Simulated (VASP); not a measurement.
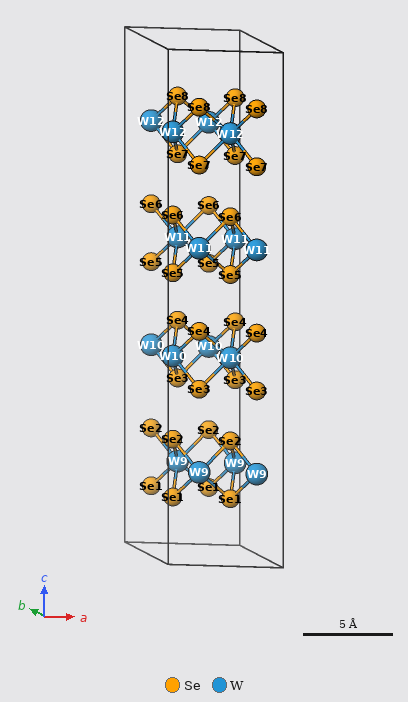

The structure as given in the input (ball-and-stick view of the 2 × 2 repeat of the cell, with the vacuum cut short, seen slightly off an axis; atoms are numbered from 1 in the order of the input). An atom can appear more than once, as a periodic image. Near neighbours in the periodic cell (some may lie outside the picture): Se has 3 W at 2.53 Å; W has 6 Se at 2.53 Å.

**Run report: WSe$_{2}$, geometry relaxation (part 1 of 7)**

WSe$_{2}$ (slab, 12 atoms in the cell), computed with Kohn-Sham DFT of a periodic cell, LDA, VASP PAW LDA potentials, recommended, no spin polarisation (VASP 6.6.1).

The structure derives from an entry of the Crystallography Open Database.

**INCAR**
```
ALGO = Normal ; EDIFF = 1E-6
EDIFFG = -0.01 ; ENCUT = 600
GGA = CA ; IBRION = 2
ISIF = 3 ; ISMEAR = 0
KPAR = 4 ; LASPH = T
LATTICE_CONSTRAINTS = .TRUE. .TRUE. .FALSE. ; LCHARG = F
LREAL = F ; LWAVE = F
NELM = 80 ; NSW = 90
PREC = Accurate ; SIGMA = 0.03
```

**KPOINTS**
```
k-points
0
Gamma
  12 12 1
```

**POSCAR**
```
WSe2
1.0
    3.2900000000      0.0000000000      0.0000000000
   -1.6450000000      2.8492235800      0.0000000000
    0.0000000000      0.0000000000     40.8012600000
Se W
8 4
Direct
    0.3333333300      0.6666666700      0.2205814200
    0.3333333300      0.6666666700      0.3025950700
    0.6666666700      0.3333333300      0.3795225900
    0.6666666700      0.3333333300      0.4615362400
    0.3333333300      0.6666666700      0.5384637600
    0.3333333300      0.6666666700      0.6204774100
    0.6666666700      0.3333333300      0.6974049300
    0.6666666700      0.3333333300      0.7794185800
    0.6666666700      0.3333333300      0.2615882500
    0.3333333300      0.6666666700      0.4205294200
    0.6666666700      0.3333333300      0.5794705800
    0.3333333300      0.6666666700      0.7384117500
```

Run as:
```bash
cat potpaw_LDA.64/Se/POTCAR potpaw_LDA.64/W_sv/POTCAR > POTCAR
mpirun -np 4 vasp_std > vasp.out
```

**OSZICAR**
```
N       E                     dE             d eps       ncg     rms          rms(c)
DAV:   1     0.110640126235E+04    0.11064E+04   -0.58433E+04  2732   0.169E+03
DAV:   2    -0.130307645513E+02   -0.11194E+04   -0.10922E+04  2830   0.409E+02
DAV:   3    -0.967555797770E+02   -0.83725E+02   -0.82433E+02  2796   0.104E+02
DAV:   4    -0.100782739118E+03   -0.40272E+01   -0.40105E+01  3136   0.214E+01
DAV:   5    -0.100897859200E+03   -0.11512E+00   -0.11496E+00  3152   0.366E+00    0.426E+01
DAV:   6    -0.976611884166E+02    0.32367E+01   -0.20524E+01  2896   0.178E+01    0.155E+01
DAV:   7    -0.972245358425E+02    0.43665E+00   -0.99640E+00  2784   0.961E+00    0.746E+00
DAV:   8    -0.968030715788E+02    0.42146E+00   -0.16153E+00  2970   0.502E+00    0.178E+00
DAV:   9    -0.968074608081E+02   -0.43892E-02   -0.24165E-01  3228   0.155E+00    0.108E+00
DAV:  10    -0.968010574472E+02    0.64034E-02   -0.53136E-02  3042   0.102E+00    0.248E-01
DAV:  11    -0.968007331815E+02    0.32427E-03   -0.43994E-03  3116   0.266E-01    0.106E-01
DAV:  12    -0.968007217861E+02    0.11395E-04   -0.49430E-04  2930   0.771E-02    0.784E-02
DAV:  13    -0.968009222256E+02   -0.20044E-03   -0.12320E-04  2718   0.302E-02    0.277E-02
DAV:  14    -0.968010928619E+02   -0.17064E-03   -0.11709E-04  3048   0.374E-02    0.271E-02
DAV:  15    -0.968013209284E+02   -0.22807E-03   -0.35264E-05  2456   0.182E-02    0.141E-02
DAV:  16    -0.968014494526E+02   -0.12852E-03   -0.16947E-05  2450   0.105E-02    0.384E-03
DAV:  17    -0.968015261414E+02   -0.76689E-04   -0.69927E-06  2240   0.626E-03    0.717E-03
DAV:  18    -0.968015490513E+02   -0.22910E-04   -0.10272E-06  1900   0.296E-03    0.313E-03
DAV:  19    -0.968015696665E+02   -0.20615E-04   -0.70981E-07  1828   0.198E-03    0.208E-03
DAV:  20    -0.968015777886E+02   -0.81221E-05   -0.35893E-07  1760   0.157E-03    0.840E-04
DAV:  21    -0.968015802943E+02   -0.25056E-05   -0.16858E-07  1722   0.879E-04    0.670E-04
DAV:  22    -0.968015815734E+02   -0.12791E-05   -0.32744E-08  1618   0.421E-04    0.533E-04
DAV:  23    -0.968015833949E+02   -0.18215E-05   -0.88273E-08  1698   0.494E-04    0.125E-04
DAV:  24    -0.968015840469E+02   -0.65204E-06   -0.12690E-08  1604   0.264E-04
   1 F= -.96801584E+02 E0= -.96801584E+02  d E =-.968016E+02
       N       E                     dE             d eps       ncg     rms          rms(c)
DAV:   1    -0.981881544531E+02   -0.13866E+01   -0.44994E+01  2404   0.386E+01    0.151E+01
DAV:   2    -0.970918114490E+02    0.10963E+01   -0.40916E+00  2524   0.108E+01    0.337E+00
DAV:   3    -0.968136526645E+02    0.27816E+00   -0.70322E-01  2820   0.324E+00    0.152E+00
DAV:   4    -0.967838091319E+02    0.29844E-01   -0.15424E-01  2704   0.170E+00    0.122E+00
DAV:   5    -0.967780828640E+02    0.57263E-02   -0.18924E-02  2952   0.602E-01    0.876E-01
DAV:   6    -0.967769122200E+02    0.11706E-02   -0.74976E-03  2972   0.306E-01    0.174E-01
DAV:   7    -0.967767516332E+02    0.16059E-03   -0.13069E-03  2832   0.185E-01    0.420E-02
DAV:   8    -0.967767442403E+02    0.73929E-05   -0.10859E-04  2944   0.425E-02    0.289E-02
DAV:   9    -0.967767436277E+02    0.61258E-06   -0.10575E-05  2776   0.148E-02    0.945E-03
DAV:  10    -0.967767448164E+02   -0.11887E-05   -0.11767E-06  1784   0.425E-03    0.629E-03
DAV:  11    -0.967767466721E+02   -0.18557E-05   -0.74326E-07  1694   0.298E-03    0.221E-03
DAV:  12    -0.967767483613E+02   -0.16892E-05   -0.29412E-07  1616   0.182E-03    0.101E-03
DAV:  13    -0.967767511456E+02   -0.27844E-05   -0.33916E-07  1706   0.140E-03    0.672E-04
DAV:  14    -0.967767529921E+02   -0.18465E-05   -0.18017E-07  1664   0.923E-04    0.708E-04
DAV:  15    -0.967767542350E+02   -0.12429E-05   -0.11039E-07  1652   0.686E-04    0.340E-04
DAV:  16    -0.967767546310E+02   -0.39598E-06   -0.32935E-08  1532   0.387E-04
   2 F= -.96776755E+02 E0= -.96776755E+02  d E =0.248294E-01
       N       E                     dE             d eps       ncg     rms          rms(c)
DAV:   1    -0.972840352541E+02   -0.50728E+00   -0.13379E+01  2398   0.216E+01    0.772E+00
DAV:   2    -0.969580027480E+02    0.32603E+00   -0.12910E+00  2540   0.604E+00    0.186E+00
DAV:   3    -0.968766238765E+02    0.81379E-01   -0.27198E-01  2830   0.189E+00    0.795E-01
DAV:   4    -0.968664176736E+02    0.10206E-01   -0.52505E-02  2708   0.967E-01    0.538E-01
DAV:   5    -0.968651206950E+02    0.12970E-02   -0.75834E-03  2940   0.369E-01    0.504E-01
DAV:   6    -0.968646259151E+02    0.49478E-03   -0.36913E-03  2986   0.232E-01    0.149E-01
DAV:   7    -0.968644964831E+02    0.12943E-03   -0.79962E-04  2832   0.143E-01    0.284E-02
DAV:   8    -0.968644977372E+02   -0.12540E-05   -0.59583E-05  3058   0.317E-02    0.272E-02
DAV:   9    -0.968644987020E+02   -0.96481E-06   -0.54071E-06  2502   0.103E-02
   3 F= -.96864499E+02 E0= -.96864499E+02  d E =-.629147E-01
       N       E                     dE             d eps       ncg     rms          rms(c)
DAV:   1    -0.968646191460E+02   -0.12141E-03   -0.38951E-03  2484   0.364E-01    0.137E-01
DAV:   2    -0.968645201629E+02    0.98983E-04   -0.38705E-04  2676   0.104E-01    0.320E-02
DAV:   3    -0.968644978580E+02    0.22305E-04   -0.79040E-05  2872   0.322E-02    0.141E-02
DAV:   4    -0.968644955962E+02    0.22618E-05   -0.15809E-05  2758   0.168E-02    0.982E-03
DAV:   5    -0.968644964592E+02   -0.86299E-06   -0.20137E-06  1792   0.650E-03
   4 F= -.96864496E+02 E0= -.96864496E+02  d E =-.629124E-01
       N       E                     dE             d eps       ncg     rms          rms(c)
DAV:   1    -0.968666771746E+02   -0.21816E-02   -0.75638E-02  2494   0.137E+00    0.266E-01
DAV:   2    -0.968657356042E+02    0.94157E-03   -0.62175E-03  2542   0.389E-01    0.943E-02
DAV:   3    -0.968655154598E+02    0.22014E-03   -0.47921E-04  2786   0.917E-02    0.715E-02
DAV:   4    -0.968654805197E+02    0.34940E-04   -0.93914E-05  2690   0.380E-02    0.593E-02
DAV:   5    -0.968654686626E+02    0.11857E-04   -0.33034E-05  2790   0.253E-02    0.140E-02
DAV:   6    -0.968654659853E+02    0.26773E-05   -0.16174E-05  2602   0.159E-02    0.568E-03
DAV:   7    -0.968654660248E+02   -0.39525E-07   -0.27303E-06  2094   0.689E-03
   5 F= -.96865466E+02 E0= -.96865466E+02  d E =-.969566E-03
       N       E                     dE             d eps       ncg     rms          rms(c)
DAV:   1    -0.968670998493E+02   -0.16339E-02   -0.87709E-02  2494   0.147E+00    0.284E-01
DAV:   2    -0.968660190171E+02    0.10808E-02   -0.72234E-03  2520   0.418E-01    0.102E-01
DAV:   3    -0.968657634141E+02    0.25560E-03   -0.55655E-04  2792   0.984E-02    0.774E-02
DAV:   4    -0.968657222282E+02    0.41186E-04   -0.10930E-04  2698   0.412E-02    0.643E-02
DAV:   5    -0.968657072963E+02    0.14932E-04   -0.39420E-05  2818   0.277E-02    0.154E-02
DAV:   6    -0.968657036903E+02    0.36060E-05   -0.20178E-05  2610   0.175E-02    0.628E-03
DAV:   7    -0.968657036682E+02    0.22119E-07   -0.33858E-06  2278   0.747E-03
   6 F= -.96865704E+02 E0= -.96865704E+02  d E =-.120721E-02
       N       E                     dE             d eps       ncg     rms          rms(c)
DAV:   1    -0.968657779484E+02   -0.74258E-04   -0.34434E-03  2506   0.292E-01    0.571E-02
DAV:   2    -0.968657349945E+02    0.42954E-04   -0.28264E-04  2554   0.832E-02    0.205E-02
DAV:   3    -0.968657248330E+02    0.10162E-04   -0.21910E-05  2784   0.195E-02    0.151E-02
DAV:   4    -0.968657232167E+02    0.16163E-05   -0.42946E-06  2230   0.819E-03    0.125E-02
DAV:   5    -0.968657226903E+02    0.52646E-06   -0.14230E-06  1428   0.595E-03
   7 F= -.96865723E+02 E0= -.96865723E+02  d E =-.122623E-02
       N       E                     dE             d eps       ncg     rms          rms(c)
DAV:   1    -0.968657243095E+02   -0.10928E-05   -0.10518E-04  2566   0.509E-02    0.103E-02
DAV:   2    -0.968657229246E+02    0.13850E-05   -0.89944E-06  2586   0.147E-02    0.331E-03
DAV:   3    -0.968657226120E+02    0.31256E-06   -0.67087E-07  1386   0.361E-03
   8 F= -.96865723E+02 E0= -.96865723E+02  d E =-.122615E-02
       N       E                     dE             d eps       ncg     rms          rms(c)
DAV:   1    -0.968660980881E+02   -0.37516E-03   -0.14958E-02  2382   0.703E-01    0.242E-01
DAV:   2    -0.968658227348E+02    0.27535E-03   -0.14251E-03  2530   0.193E-01    0.587E-02
DAV:   3    -0.968657451307E+02    0.77604E-04   -0.25501E-04  2836   0.609E-02    0.251E-02
DAV:   4    -0.968657356962E+02    0.94344E-05   -0.54016E-05  2698   0.316E-02    0.178E-02
DAV:   5    -0.968657345371E+02    0.11592E-05   -0.57955E-06  2504   0.109E-02    0.154E-02
DAV:   6    -0.968657340970E+02    0.44008E-06   -0.29245E-06  1892   0.784E-03
   9 F= -.96865734E+02 E0= -.96865734E+02  d E =-.114850E-04
       N       E                     dE             d eps       ncg     rms          rms(c)
DAV:   1    -0.968658345077E+02   -0.99971E-04   -0.34467E-03  2388   0.337E-01    0.115E-01
DAV:   2    -0.968657739287E+02    0.60579E-04   -0.31947E-04  2528   0.915E-02    0.283E-02
DAV:   3    -0.968657567016E+02    0.17227E-04   -0.55426E-05  2804   0.286E-02    0.117E-02
DAV:   4    -0.968657546015E+02    0.21001E-05   -0.11869E-05  2558   0.149E-02    0.817E-03
DAV:   5    -0.968657543506E+02    0.25092E-06   -0.11590E-06  1420   0.541E-03
  10 F= -.96865754E+02 E0= -.96865754E+02  d E =-.317386E-04
       N       E                     dE             d eps       ncg     rms          rms(c)
DAV:   1    -0.968657506068E+02    0.39947E-05   -0.40079E-03  2414   0.404E-01    0.298E-02
DAV:   2    -0.968657955968E+02   -0.44990E-04   -0.56279E-04  2430   0.959E-02    0.146E-02
DAV:   3    -0.968657942222E+02    0.13745E-05   -0.21501E-05  2622   0.255E-02    0.684E-03
DAV:   4    -0.968657941254E+02    0.96805E-07   -0.36150E-06  2194   0.659E-03
  11 F= -.96865794E+02 E0= -.96865794E+02  d E =-.397748E-04
       N       E                     dE             d eps       ncg     rms          rms(c)
DAV:   1    -0.968654628174E+02    0.33140E-03   -0.36111E-02  2408   0.121E+00    0.880E-02
DAV:   2    -0.968658714129E+02   -0.40860E-03   -0.50579E-03  2418   0.287E-01    0.441E-02
DAV:   3    -0.968658583936E+02    0.13019E-04   -0.18537E-04  2780   0.749E-02    0.214E-02
DAV:   4    -0.968658574372E+02    0.95642E-06   -0.30767E-05  2790   0.193E-02    0.138E-02
DAV:   5    -0.968658572866E+02    0.15055E-06   -0.49352E-06  2558   0.121E-02
  12 F= -.96865857E+02 E0= -.96865857E+02  d E =-.102936E-03
       N       E                     dE             d eps       ncg     rms          rms(c)
DAV:   1    -0.968658594583E+02   -0.20212E-05   -0.22473E-03  2446   0.346E-01    0.204E-02
DAV:   2    -0.968658908648E+02   -0.31406E-04   -0.39561E-04  2376   0.810E-02    0.995E-03
DAV:   3    -0.968658898312E+02    0.10336E-05   -0.12941E-05  2532   0.200E-02    0.436E-03
DAV:   4    -0.968658897306E+02    0.10060E-06   -0.25023E-06  2194   0.585E-03
  13 F= -.96865890E+02 E0= -.96865890E+02  d E =-.324440E-04
       N       E                     dE             d eps       ncg     rms          rms(c)
DAV:   1    -0.968656950489E+02    0.19478E-03   -0.20517E-02  2454   0.104E+00    0.647E-02
DAV:   2    -0.968659828789E+02   -0.28783E-03   -0.35970E-03  2364   0.243E-01    0.286E-02
DAV:   3    -0.968659711798E+02    0.11699E-04   -0.10949E-04  2618   0.616E-02    0.137E-02
DAV:   4    -0.968659708425E+02    0.33728E-06   -0.23417E-05  2896   0.170E-02    0.674E-03
DAV:   5    -0.968659708714E+02   -0.28875E-07   -0.41495E-06  2448   0.111E-02
  14 F= -.96865971E+02 E0= -.96865971E+02  d E =-.113585E-03
       N       E                     dE             d eps       ncg     rms          rms(c)
DAV:   1    -0.968649596762E+02    0.10112E-02   -0.81623E-02  2446   0.208E+00    0.130E-01
DAV:   2    -0.968661038786E+02   -0.11442E-02   -0.14337E-02  2364   0.486E-01    0.570E-02
DAV:   3    -0.968660599486E+02    0.43930E-04   -0.44085E-04  2614   0.123E-01    0.270E-02
DAV:   4    -0.968660584384E+02    0.15102E-05   -0.90155E-05  2882   0.338E-02    0.133E-02
DAV:   5    -0.968660585559E+02   -0.11751E-06   -0.17756E-05  2598   0.229E-02    0.823E-03
DAV:   6    -0.968660577156E+02    0.84023E-06   -0.50610E-06  2478   0.120E-02
  15 F= -.96866058E+02 E0= -.96866058E+02  d E =-.200429E-03
       N       E                     dE             d eps       ncg     rms          rms(c)
DAV:   1    -0.968615252637E+02    0.45333E-02   -0.32715E-01  2446   0.417E+00    0.261E-01
DAV:   2    -0.968661206747E+02   -0.45954E-02   -0.57448E-02  2364   0.972E-01    0.114E-01
DAV:   3    -0.968659387840E+02    0.18189E-03   -0.17588E-03  2622   0.246E-01    0.540E-02
DAV:   4    -0.968659344179E+02    0.43660E-05   -0.37345E-04  2880   0.678E-02    0.261E-02
DAV:   5    -0.968659341011E+02    0.31679E-06   -0.68497E-05  2872   0.452E-02    0.162E-02
DAV:   6    -0.968659311258E+02    0.29753E-05   -0.19940E-05  2524   0.231E-02    0.106E-02
DAV:   7    -0.968659314710E+02   -0.34522E-06   -0.22542E-06  2182   0.921E-03
  16 F= -.96865931E+02 E0= -.96865931E+02  d E =-.741844E-04
       N       E                     dE             d eps       ncg     rms          rms(c)
DAV:   1    -0.968633746801E+02    0.25564E-02   -0.19877E-01  2446   0.326E+00    0.204E-01
DAV:   2    -0.968661772874E+02   -0.28026E-02   -0.35168E-02  2364   0.761E-01    0.877E-02
DAV:   3    -0.968660680314E+02    0.10926E-03   -0.11230E-03  2584   0.198E-01    0.417E-02
DAV:   4    -0.968660666338E+02    0.13976E-05   -0.23036E-04  2856   0.528E-02    0.209E-02
DAV:   5    -0.968660662039E+02    0.42991E-06   -0.43911E-05  2868   0.365E-02    0.122E-02
DAV:   6    -0.968660644373E+02    0.17665E-05   -0.11729E-05  2502   0.178E-02    0.789E-03
DAV:   7    -0.968660646243E+02   -0.18702E-06   -0.13215E-06  1780   0.701E-03
  17 F= -.96866065E+02 E0= -.96866065E+02  d E =-.207338E-03
       N       E                     dE             d eps       ncg     rms          rms(c)
DAV:   1    -0.968660707083E+02   -0.62710E-05   -0.67029E-04  2438   0.176E-01    0.939E-03
DAV:   2    -0.968660796625E+02   -0.89542E-05   -0.10866E-04  2448   0.410E-02    0.439E-03
DAV:   3    -0.968660794399E+02    0.22260E-06   -0.39776E-06  2328   0.108E-02
  18 F= -.96866079E+02 E0= -.96866079E+02  d E =-.148156E-04
       N       E                     dE             d eps       ncg     rms          rms(c)
DAV:   1    -0.968660469951E+02    0.32667E-04   -0.58990E-03  2432   0.523E-01    0.263E-02
DAV:   2    -0.968661250935E+02   -0.78098E-04   -0.92905E-04  2400   0.120E-01    0.145E-02
DAV:   3    -0.968661233734E+02    0.17201E-05   -0.27451E-05  2552   0.281E-02    0.778E-03
DAV:   4    -0.968661231298E+02    0.24367E-06   -0.45831E-06  2226   0.774E-03
  19 F= -.96866123E+02 E0= -.96866123E+02  d E =-.585054E-04
       N       E                     dE             d eps       ncg     rms          rms(c)
DAV:   1    -0.968658993244E+02    0.22405E-03   -0.23840E-02  2438   0.105E+00    0.518E-02
DAV:   2    -0.968662150931E+02   -0.31577E-03   -0.37240E-03  2406   0.240E-01    0.292E-02
DAV:   3    -0.968662068832E+02    0.82099E-05   -0.10174E-04  2566   0.554E-02    0.158E-02
DAV:   4    -0.968662059100E+02    0.97320E-06   -0.19250E-05  2810   0.157E-02    0.869E-03
DAV:   5    -0.968662064724E+02   -0.56239E-06   -0.48246E-06  2560   0.113E-02
  20 F= -.96866206E+02 E0= -.96866206E+02  d E =-.141848E-03
       N       E                     dE             d eps       ncg     rms          rms(c)
DAV:   1    -0.968651340643E+02    0.10718E-02   -0.94581E-02  2424   0.209E+00    0.106E-01
DAV:   2    -0.968663859098E+02   -0.12518E-02   -0.14922E-02  2400   0.482E-01    0.582E-02
DAV:   3    -0.968663569441E+02    0.28966E-04   -0.44710E-04  2540   0.114E-01    0.296E-02
DAV:   4    -0.968663529691E+02    0.39750E-05   -0.75945E-05  2834   0.316E-02    0.166E-02
DAV:   5    -0.968663551933E+02   -0.22241E-05   -0.19528E-05  2624   0.230E-02    0.105E-02
DAV:   6    -0.968663532825E+02    0.19108E-05   -0.78045E-06  2454   0.172E-02    0.452E-03
DAV:   7    -0.968663534408E+02   -0.15833E-06   -0.20605E-06  1998   0.508E-03
  21 F= -.96866353E+02 E0= -.96866353E+02  d E =-.288816E-03
       N       E                     dE             d eps       ncg     rms          rms(c)
DAV:   1    -0.968616763153E+02    0.46770E-02   -0.37981E-01  2432   0.419E+00    0.212E-01
DAV:   2    -0.968667112480E+02   -0.50349E-02   -0.59980E-02  2406   0.966E-01    0.115E-01
DAV:   3    -0.968665879802E+02    0.12327E-03   -0.18165E-03  2550   0.230E-01    0.591E-02
DAV:   4    -0.968665731756E+02    0.14805E-04   -0.32013E-04  2836   0.635E-02    0.330E-02
DAV:   5    -0.968665822579E+02   -0.90823E-05   -0.81509E-05  2928   0.470E-02    0.210E-02
DAV:   6    -0.968665744257E+02    0.78322E-05   -0.32219E-05  2988   0.348E-02    0.884E-03
DAV:   7    -0.968665750964E+02   -0.67077E-06   -0.86701E-06  2570   0.973E-03
  22 F= -.96866575E+02 E0= -.96866575E+02  d E =-.510472E-03
       N       E                     dE             d eps       ncg     rms          rms(c)
```

The LDA cell relaxation behind this (12 atoms in its input) took 65 min (wall time) on 4 MPI ranks of Intel Xeon Platinum 8488C (Sapphire Rapids). The host was shared with other jobs, which can slow a run.
